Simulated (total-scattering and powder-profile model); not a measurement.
# Lines and peaks in the powder pattern of GaSb

GaSb (space group F4̄3m, No. 216), a = 6.118 Å. The scan is simulated, not measured: kinematic lines for Mo Kα₁ and Kα₂ radiation, an instrument's peak width, crystallites of 25 nm and a microstrain of 0.05 %, a background and counting noise; each point is the mean of seven steps.

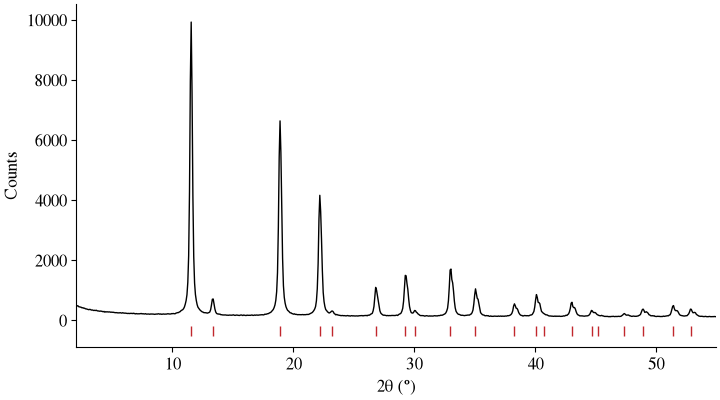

The ticks mark the lines that reach 0.4 % of the strongest; all 15 that reach 3 % of the strongest form maxima of their own. The highest peak, at 11.54°, is (111) with d = 3.532 Å. Kα₂ sets a second peak of half the height beside each line, 0.33° higher for (642) at 51.4°, where a line is 0.26° wide.
